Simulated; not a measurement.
C$_{2}$H$_{7}$FSSi: molecular dynamics

System: C$_{2}$H$_{7}$FSSi, SMILES CS[SiH2]CF.
Method: RKS PBE-d3bj/6-31G*.

The geometry comes from this level: PBE0-D4/def2-TZVP.

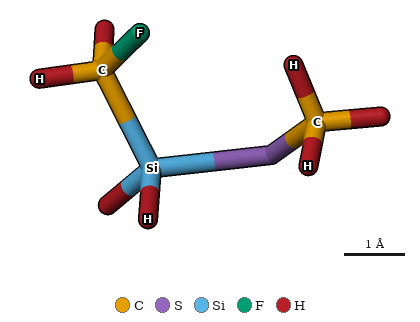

The starting structure (stick view, seen at a tilt). Bond lengths as drawn: C–F 1.39 Å, C–H 1.09 to 1.10 Å, C–S 1.82 Å, C–Si 1.90 Å, H–Si 1.49 Å and S–Si 2.12 Å.

### Input
```yaml
crystal:
  periodic: [false, false, false]
  atoms:
    - {symbol: C, position_ang: [-1.947235, 0.601218, -0.235109]}
    - {symbol: S, position_ang: [-1.420754, -1.082418, 0.209892]}
    - {symbol: Si, position_ang: [0.611200, -1.002548, -0.389819]}
    - {symbol: C, position_ang: [1.659137, 0.138479, 0.702042]}
    - {symbol: F, position_ang: [1.220556, 1.457256, 0.591888]}
    - {symbol: H, position_ang: [-1.792049, 0.786189, -1.297807]}
    - {symbol: H, position_ang: [-3.013200, 0.658458, -0.017377]}
    - {symbol: H, position_ang: [-1.417250, 1.347179, 0.353719]}
    - {symbol: H, position_ang: [0.722753, -0.529700, -1.795783]}
    - {symbol: H, position_ang: [1.146742, -2.381387, -0.247427]}
    - {symbol: H, position_ang: [1.593311, -0.154600, 1.754749]}
    - {symbol: H, position_ang: [2.713991, 0.106773, 0.405031]}
basis:
  gaussian: {orbitals: "6-31G*"}
hamiltonian: {xc: {name: PBE}, dispersion: d3bj}
md: {timestep: 2 fs, n_steps: 30, ensemble: nvt_langevin, temperature: 1000, initial_velocities: maxwell_boltzmann, friction: 0.01, seed: 315}
```

Run on 4 threads of Arm Neoverse V1, 23 GiB of memory available, shared host.

Command:
```bash
dft run in.yaml --threads 4 --pin off --events-out ev --progress --plain --max-ram 10444MiB
```

### Output
```
Functional definition: PBE
  name "PBE"
  cite "Perdew, Burke & Ernzerhof, Phys. Rev. Lett. 77, 3865 (1996) doi:10.1103/PhysRevLett.77.3865"
  parent pbe
  parameter kappa = 0.804
  parameter beta = 0.06672455060314922
  exchange = pbe_x(kappa = kappa, mu = beta*pi^2/3)
  correlation = pbe_c(beta = beta)
1190 factors; their error is unknown
mean field evaluation 1: about -23596.6608 eV, gradient 5.1e1 eV
mean field evaluation 2: about -23589.9874 eV, gradient 7.0e1 eV
mean field evaluation 4: about -23602.7447 eV, gradient 2.3e0 eV
mean field evaluation 8: about -23602.7596 eV, gradient 5.8e-2 eV
mean field evaluation 16: about -23602.6674 eV, gradient 2.6e-4 eV
mean field -23602.66737644 eV, -867.3820276217 hartree, gradient 4.8e-5 eV, S^2 0.000000; 0 other end points of the search recorded, 0 dependent functions left out
the calculation of the forces begins
reference -23602.66740734 eV, -867.3820287573 hartree; 29, 29 occupied and 68, 68 virtual orbitals, 1190 factors
md step     0: t =     0.00 fs  T =   916.7 K  F+E_penalty+E_count = -23602.94690696 eV  E_kin = 1.421860 eV  (28 SCF iters)
these checks for a lower state are left out or cut short: starts, cluster_reference, orbital_swaps, neighbouring_geometries, increment
1190 factors; their error is unknown
mean field -23602.16502161 eV, -867.3635664223 hartree, gradient 1.2e-5 eV, S^2 0.000000; 0 other end points of the search recorded, 0 dependent functions left out
the calculation of the forces begins
reference -23602.16505259 eV, -867.3635675605 hartree; 29, 29 occupied and 68, 68 virtual orbitals, 1190 factors
md step     1: t =     2.00 fs  T =   697.3 K  F+E_penalty+E_count = -23602.44588386 eV  E_kin = 1.081658 eV  (28 SCF iters, 5 dispersion substeps)
[... from here on the SCF iterations and repeated set-up lines of each step are left out, up to the last step ...]
md step     2: t =     4.00 fs  T =   470.7 K  F+E_penalty+E_count = -23602.12771114 eV  E_kin = 0.730080 eV  (27 SCF iters, 5 dispersion substeps)
md step     3: t =     6.00 fs  T =   470.3 K  F+E_penalty+E_count = -23602.03674910 eV  E_kin = 0.729489 eV  (28 SCF iters, 5 dispersion substeps)
md step     4: t =     8.00 fs  T =   394.0 K  F+E_penalty+E_count = -23601.73197728 eV  E_kin = 0.611190 eV  (28 SCF iters, 5 dispersion substeps)
md step     5: t =    10.00 fs  T =   663.8 K  F+E_penalty+E_count = -23602.28946085 eV  E_kin = 1.029580 eV  (28 SCF iters, 5 dispersion substeps)
md step     6: t =    12.00 fs  T =   671.8 K  F+E_penalty+E_count = -23602.29695814 eV  E_kin = 1.042101 eV  (29 SCF iters, 5 dispersion substeps)
md step     7: t =    14.00 fs  T =   578.2 K  F+E_penalty+E_count = -23602.20093062 eV  E_kin = 0.896793 eV  (28 SCF iters, 5 dispersion substeps)
md step     8: t =    16.00 fs  T =   572.5 K  F+E_penalty+E_count = -23602.11832814 eV  E_kin = 0.888019 eV  (29 SCF iters, 5 dispersion substeps)
md step     9: t =    18.00 fs  T =   475.2 K  F+E_penalty+E_count = -23601.92275229 eV  E_kin = 0.737098 eV  (29 SCF iters, 5 dispersion substeps)
md step    10: t =    20.00 fs  T =   630.6 K  F+E_penalty+E_count = -23602.13356893 eV  E_kin = 0.978153 eV  (30 SCF iters, 5 dispersion substeps)
md step    11: t =    22.00 fs  T =   701.5 K  F+E_penalty+E_count = -23602.07669555 eV  E_kin = 1.088040 eV  (29 SCF iters, 5 dispersion substeps)
md step    12: t =    24.00 fs  T =   609.4 K  F+E_penalty+E_count = -23601.94678635 eV  E_kin = 0.945309 eV  (30 SCF iters, 5 dispersion substeps)
md step    13: t =    26.00 fs  T =   546.7 K  F+E_penalty+E_count = -23601.83979928 eV  E_kin = 0.848026 eV  (31 SCF iters, 5 dispersion substeps)
md step    14: t =    28.00 fs  T =   508.8 K  F+E_penalty+E_count = -23601.88465936 eV  E_kin = 0.789208 eV  (30 SCF iters, 5 dispersion substeps)
md step    15: t =    30.00 fs  T =   594.2 K  F+E_penalty+E_count = -23601.95987012 eV  E_kin = 0.921727 eV  (29 SCF iters, 5 dispersion substeps)
md step    16: t =    32.00 fs  T =   633.1 K  F+E_penalty+E_count = -23602.06911880 eV  E_kin = 0.982022 eV  (28 SCF iters, 5 dispersion substeps)
md step    17: t =    34.00 fs  T =   693.1 K  F+E_penalty+E_count = -23602.09007436 eV  E_kin = 1.075065 eV  (29 SCF iters, 5 dispersion substeps)
md step    18: t =    36.00 fs  T =   624.3 K  F+E_penalty+E_count = -23602.04882016 eV  E_kin = 0.968409 eV  (29 SCF iters, 5 dispersion substeps)
md step    19: t =    38.00 fs  T =   511.0 K  F+E_penalty+E_count = -23601.85615779 eV  E_kin = 0.792584 eV  (29 SCF iters, 5 dispersion substeps)
md step    20: t =    40.00 fs  T =   602.0 K  F+E_penalty+E_count = -23601.87842333 eV  E_kin = 0.933825 eV  (28 SCF iters, 5 dispersion substeps)
md step    21: t =    42.00 fs  T =   645.5 K  F+E_penalty+E_count = -23602.01562805 eV  E_kin = 1.001220 eV  (28 SCF iters, 5 dispersion substeps)
md step    22: t =    44.00 fs  T =   677.4 K  F+E_penalty+E_count = -23602.22276647 eV  E_kin = 1.050668 eV  (28 SCF iters, 5 dispersion substeps)
md step    23: t =    46.00 fs  T =   545.7 K  F+E_penalty+E_count = -23601.90721781 eV  E_kin = 0.846485 eV  (29 SCF iters, 5 dispersion substeps)
md step    24: t =    48.00 fs  T =   457.7 K  F+E_penalty+E_count = -23601.88859599 eV  E_kin = 0.710009 eV  (30 SCF iters, 5 dispersion substeps)
md step    25: t =    50.00 fs  T =   629.4 K  F+E_penalty+E_count = -23602.16049043 eV  E_kin = 0.976244 eV  (28 SCF iters, 5 dispersion substeps)
md step    26: t =    52.00 fs  T =   729.8 K  F+E_penalty+E_count = -23602.31614137 eV  E_kin = 1.132036 eV  (28 SCF iters, 5 dispersion substeps)
md step    27: t =    54.00 fs  T =   710.8 K  F+E_penalty+E_count = -23602.34036895 eV  E_kin = 1.102522 eV  (29 SCF iters, 5 dispersion substeps)
md step    28: t =    56.00 fs  T =   774.6 K  F+E_penalty+E_count = -23602.29383943 eV  E_kin = 1.201499 eV  (28 SCF iters, 5 dispersion substeps)
md step    29: t =    58.00 fs  T =   625.6 K  F+E_penalty+E_count = -23601.94943879 eV  E_kin = 0.970345 eV  (30 SCF iters, 5 dispersion substeps)
these checks for a lower state are left out or cut short: starts, cluster_reference, orbital_swaps, neighbouring_geometries, increment
1190 factors; their error is unknown
mean field -23601.69060986 eV, -867.3461321120 hartree, gradient 1.6e-5 eV, S^2 0.000000; 0 other end points of the search recorded, 0 dependent functions left out
the calculation of the forces begins
reference -23601.69064075 eV, -867.3461332471 hartree; 29, 29 occupied and 68, 68 virtual orbitals, 1190 factors
1190 factors; their error is unknown
mean field evaluation 256: about -23601.7838 eV, gradient 3.6e-1 eV
mean field -23601.69060986 eV, -867.3461321120 hartree, gradient 1.9e-5 eV, S^2 0.000000; 1 other end points of the search recorded, 0 dependent functions left out
the calculation of the forces begins
reference -23601.69064075 eV, -867.3461332471 hartree; 29, 29 occupied and 68, 68 virtual orbitals, 1190 factors
md step    30: t =    60.00 fs  T =   620.5 K  F+E_penalty+E_count = -23601.97145437 eV  E_kin = 0.962452 eV  (30 SCF iters, 5 dispersion substeps)
```

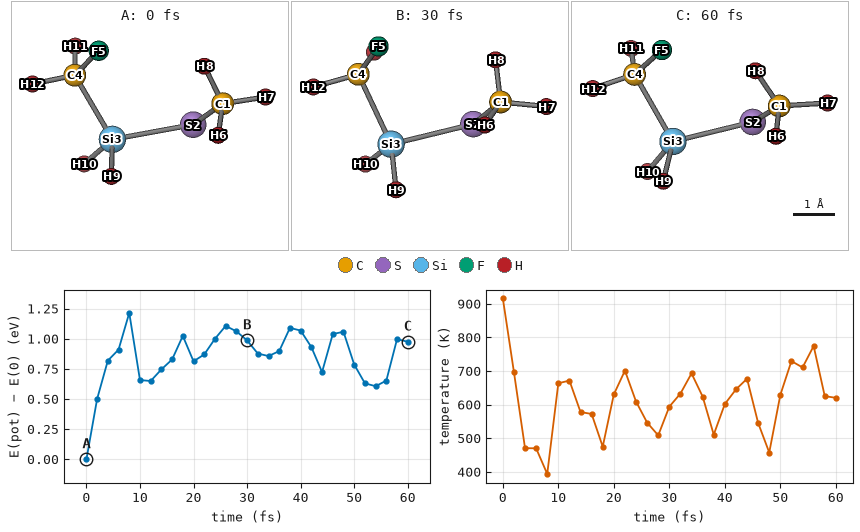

Frames of the molecular dynamics (ball-and-stick, seen at a tilt) above the curves, on which the letters mark them. The trajectory kept here has 31 frames over 60 fs. The temperature starts at 917 K, ranges from 394 to 917 K and averages 630 K over the second half. The potential energy ends 0.975 eV above its first value. After an unweighted best fit of the last frame on the first, the root-mean-square displacement is 0.14 Å.

```
Total energy: -23601.97148526 eV, -867.3564540924 hartree
Atom 0 at    -1.857584     0.637089    -0.614634 Å, force    -2.840295     0.065375     0.866028 eV/Å
Atom 1 at    -1.497411    -1.016057     0.052074 Å, force     0.598105    -0.643724    -0.723080 eV/Å
Atom 2 at     0.584594    -0.975143    -0.448658 Å, force     0.403109    -0.778127     0.646267 eV/Å
Atom 3 at     1.507624     0.123072     0.857804 Å, force    -0.761488    -0.845870     0.234767 eV/Å
Atom 4 at     1.031078     1.504964     0.621125 Å, force     0.987633    -1.897787     0.909215 eV/Å
Atom 5 at    -1.602609     0.842081    -1.647690 Å, force     0.111212    -0.473405    -0.749041 eV/Å
Atom 6 at    -3.089435     0.573011    -0.546822 Å, force     2.965442     1.241874     0.059740 eV/Å
Atom 7 at    -1.250006     1.348521    -0.013930 Å, force    -1.104950     0.225534     0.079583 eV/Å
Atom 8 at     1.066221    -0.646413    -1.839186 Å, force    -0.426271     0.386765     0.052421 eV/Å
Atom 9 at     1.022539    -2.420245    -0.340973 Å, force     0.089909     0.163752     0.293991 eV/Å
Atom 10 at     1.379151    -0.351559     1.950286 Å, force    -0.143495     1.645079    -1.837255 eV/Å
Atom 11 at     2.574797    -0.039842     0.601856 Å, force     0.121088     0.910534     0.167364 eV/Å
Dipole moment:     0.216875     0.045681    -0.044431 e Å
```

### Trajectory as extended XYZ (Å, eV, eV/Å), 9 of the 31 frames kept, from step=0 to step=30
```
12
Properties=species:S:1:pos:R:3:forces:R:3 step=0 time_fs=0.0 energy=-23602.94691 temperature=916.7
C    -1.9472    0.6012   -0.2351   -0.0276   0.0810   0.0025
S    -1.4208   -1.0824    0.2099   -0.2371  -0.5461   0.2419
Si    0.6112   -1.0025   -0.3898    0.1207  -0.0177  -0.0509
C     1.6591    0.1385    0.7020   -0.0051  -0.0361  -0.0047
F     1.2206    1.4573    0.5919   -0.2807   0.5520  -0.1066
H    -1.7920    0.7862   -1.2978    0.0395   0.1126  -0.3731
H    -3.0132    0.6585   -0.0174   -0.3600   0.0545   0.0607
H    -1.4172    1.3472    0.3537    0.2156   0.2758   0.1788
H     0.7228   -0.5297   -1.7958    0.0209   0.0791  -0.2542
H     1.1467   -2.3814   -0.2474    0.0749  -0.2705   0.0010
H     1.5933   -0.1546    1.7547    0.0280  -0.1832   0.3820
H     2.7140    0.1068    0.4050    0.4111  -0.1015  -0.0774
12
Properties=species:S:1:pos:R:3:forces:R:3 step=4 time_fs=8.0 energy=-23601.73198 temperature=394.0
C    -1.9083    0.5923   -0.2581   -2.6750   0.2361   6.7838
S    -1.4240   -1.0852    0.1874    0.0492  -1.0349  -0.1047
Si    0.6222   -1.0103   -0.4324    1.4681  -0.0558   0.6299
C     1.6210    0.2339    0.7619    0.3698  -4.8699  -1.2377
F     1.2135    1.4759    0.6111   -0.6301   2.9453   0.1177
H    -1.7012    0.6881   -1.2070    1.5143   1.5614  -5.4262
H    -3.0281    0.6944   -0.1281    0.7184  -0.3687  -0.2409
H    -1.5159    1.2876    0.5487    0.1832  -0.1902  -1.4654
H     1.1296   -0.5552   -1.8252   -0.7564  -0.5238   0.2535
H     1.1092   -2.4198    0.0447   -0.1817   0.7666  -0.5968
H     1.2723   -0.2982    1.6983    1.0431   1.0631   0.1428
H     2.7147    0.0495    0.4175   -1.1030   0.4708   1.1441
12
Properties=species:S:1:pos:R:3:forces:R:3 step=8 time_fs=16.0 energy=-23602.11833 temperature=572.5
C    -1.9195    0.5891   -0.2704    0.5071   1.9290  -1.5383
S    -1.4389   -1.1001    0.1743    0.7583  -0.1655  -0.6110
Si    0.6388   -1.0263   -0.4690   -0.1002   1.2981   1.5473
C     1.5725    0.1814    0.7518   -0.0813   0.5170   2.3645
F     1.2017    1.5659    0.6371   -0.1673  -0.8528  -0.1929
H    -1.4470    0.9545   -1.2728   -1.1051  -1.0757   0.8134
H    -3.0617    0.5745   -0.3645    1.4474   0.6429   0.3800
H    -1.3879    1.3785    0.3572   -1.2968  -0.8643   0.2703
H     1.1321   -0.7958   -1.8366   -0.3297   0.1665  -0.6228
H     1.0267   -2.3026    0.0157    0.6800  -1.5930   0.3035
H     1.3725   -0.1392    1.8737   -0.4336   0.3264  -1.7359
H     2.6778    0.1989    0.8431    0.1213  -0.3287  -0.9780
12
Properties=species:S:1:pos:R:3:forces:R:3 step=11 time_fs=22.0 energy=-23602.07670 temperature=701.5
C    -1.9146    0.6421   -0.3287    3.0274   0.0671  -1.1636
S    -1.4622   -1.1167    0.1579    0.7451   0.8367  -0.9003
Si    0.6451   -1.0244   -0.4705    0.0902  -1.5904   0.6788
C     1.5444    0.1476    0.7654    0.3253   3.2893  -1.3063
F     1.1795    1.6183    0.6535    0.0537  -1.9533  -0.4514
H    -1.4093    1.0223   -1.3069   -0.7885  -0.8365   1.3241
H    -2.9393    0.6871   -0.4215   -2.8027  -0.0651  -0.5147
H    -1.6436    1.3388    0.4476    0.5117   0.3506   0.6451
H     0.9986   -1.0091   -1.9747   -0.3365   0.5593   0.6941
H     1.1207   -2.4679   -0.0728   -0.1885   0.9280  -0.1154
H     1.2980   -0.0165    1.7652   -1.2516  -1.0860   2.0233
H     2.6296    0.2185    0.8675    0.6144  -0.4997  -0.9136
12
Properties=species:S:1:pos:R:3:forces:R:3 step=15 time_fs=30.0 energy=-23601.95987 temperature=594.2
C    -1.9054    0.6892   -0.3868   -3.3871  -2.8100   1.9028
S    -1.4610   -1.1121    0.1464   -0.0238   0.8581  -0.6466
Si    0.6425   -1.0543   -0.4657   -1.5580   0.8310   1.1338
C     1.4954    0.2018    0.7837    0.0954   0.7481  -1.7685
F     1.1533    1.6342    0.6632    0.4358  -2.3100  -0.0129
H    -1.4204    0.9592   -1.2402    1.8095   1.0581  -2.5555
H    -3.0280    0.7467   -0.5705    1.0010  -0.4967  -0.0830
H    -1.7860    1.2753    0.4755    0.9234   1.3354   1.1939
H     0.6494   -0.9102   -1.9081    0.3483   0.4519  -0.9433
H     1.1168   -2.4051   -0.1625    0.4576  -0.5369   0.3050
H     0.9813   -0.2008    1.7010    1.3034   0.4299  -0.0234
H     2.6226    0.0495    0.5185   -1.4054   0.4411   1.4976
12
Properties=species:S:1:pos:R:3:forces:R:3 step=19 time_fs=38.0 energy=-23601.85616 temperature=511.0
C    -1.9244    0.6788   -0.4168    0.1253  -0.2381   0.0177
S    -1.4454   -1.0709    0.1294   -0.6075  -0.0646  -0.1278
Si    0.6134   -1.0647   -0.4506   -0.0950   0.7902  -0.1577
C     1.4099    0.2618    0.7264    2.5444  -4.0103   1.8142
F     1.1326    1.5743    0.6635   -0.5110   0.9424  -0.1898
H    -1.2879    1.0255   -1.2542   -0.2214  -0.4565  -0.3570
H    -3.0378    0.5332   -0.8234    2.1211   1.0367   1.4312
H    -1.5274    1.3882    0.4127   -1.7884  -0.8181  -0.8549
H     0.5356   -0.5303   -1.8977    0.4904  -0.5161   0.4320
H     1.3181   -2.4473   -0.1326   -0.5477   1.1134  -0.3614
H     1.1664   -0.2536    1.7710   -0.0961   1.3237  -1.2798
H     2.5719    0.0307    0.7439   -1.4142   0.8974  -0.3666
12
Properties=species:S:1:pos:R:3:forces:R:3 step=22 time_fs=44.0 energy=-23602.22277 temperature=677.4
C    -1.9110    0.6506   -0.4530    3.1233   0.8351  -0.4737
S    -1.4568   -1.0293    0.0936   -0.8030  -0.8547   0.5696
Si    0.5879   -1.0547   -0.4551    0.4804   1.5828   0.5540
C     1.4080    0.2166    0.7171    1.4968  -0.7475   0.4804
F     1.1114    1.5387    0.6579   -0.9223   1.9993  -1.2135
H    -1.2543    0.8824   -1.3486   -0.8941  -0.0008   0.4760
H    -2.9194    0.6396   -0.7006   -2.2494  -0.1278  -0.7950
H    -1.7407    1.4855    0.2544    0.2115  -0.5094   0.2896
H     0.6620   -0.3784   -1.7723    0.1727  -0.2967  -0.5973
H     1.3879   -2.2897   -0.1961   -0.3156  -0.2776  -0.2036
H     1.1892    0.0025    1.7278   -0.9912  -1.2860   1.7906
H     2.5004    0.1573    0.8259    0.6907  -0.3167  -0.8771
12
Properties=species:S:1:pos:R:3:forces:R:3 step=26 time_fs=52.0 energy=-23602.31614 temperature=729.8
C    -1.8748    0.6281   -0.5305   -0.2846  -0.5106   0.2002
S    -1.4765   -0.9999    0.0575   -0.2983  -1.6727   0.2869
Si    0.5723   -1.0294   -0.4509    1.6521   0.7953  -0.3749
C     1.4571    0.1426    0.7743    1.5723   1.1501   1.0208
F     1.0656    1.5250    0.6431    0.0102  -0.8719  -0.3215
H    -1.5242    0.8030   -1.5048    1.1581   0.6264  -1.4997
H    -2.9131    0.6994   -0.6350   -2.3359  -0.3646  -0.1969
H    -1.6806    1.3583    0.1927    1.2235   1.5632   1.0809
H     0.9213   -0.4334   -1.8295   -0.4564  -0.3831   0.3846
H     1.3688   -2.3182   -0.2755   -0.6578   0.0573  -0.0304
H     1.1496   -0.1139    1.8387    0.5758  -0.1084  -0.7696
H     2.6528    0.1435    0.6854   -2.1590  -0.2810   0.2196
12
Properties=species:S:1:pos:R:3:forces:R:3 step=30 time_fs=60.0 energy=-23601.97145 temperature=620.5
C    -1.8576    0.6371   -0.6146   -2.8403   0.0654   0.8660
S    -1.4974   -1.0161    0.0521    0.5981  -0.6437  -0.7231
Si    0.5846   -0.9751   -0.4487    0.4031  -0.7781   0.6463
C     1.5076    0.1231    0.8578   -0.7615  -0.8459   0.2348
F     1.0311    1.5050    0.6211    0.9876  -1.8978   0.9092
H    -1.6026    0.8421   -1.6477    0.1112  -0.4734  -0.7490
H    -3.0894    0.5730   -0.5468    2.9654   1.2419   0.0597
H    -1.2500    1.3485   -0.0139   -1.1050   0.2255   0.0796
H     1.0662   -0.6464   -1.8392   -0.4263   0.3868   0.0524
H     1.0225   -2.4202   -0.3410    0.0899   0.1638   0.2940
H     1.3792   -0.3516    1.9503   -0.1435   1.6451  -1.8373
H     2.5748   -0.0398    0.6019    0.1211   0.9105   0.1674
```

### Key numbers

| quantity | value |
| --- | --- |
| outcome | finished |
| mean temperature over the second half | 630 K |
| trajectory | 30 steps, 60 fs |
| ensemble | nvt_langevin |
| temperature in the input | 1000 K |
| time step | 2 fs |
| potential energy (last step) | −23601.9715 eV |
| mean-field energy (last step) | −23601.6906 eV |
| dispersion energy (last step) | −0.2808 eV |
| SCF solution under orbital rotations (last step) | stable |
| largest force (length of the vector) (last step) | 3.216 eV/Å |
| dipole moment (last step) | 1.09 D |
| wall time | 35 s (CPU time 2.2 min) |
| peak memory | 0.6 GiB |

### Notes

So short a trajectory is not equilibrated. The logged temperature at the start can lie below the typed one, since it is counted over all degrees of freedom. The temperature stays far from the 1000 K of the thermostat over the second half: the run isn't equilibrated.
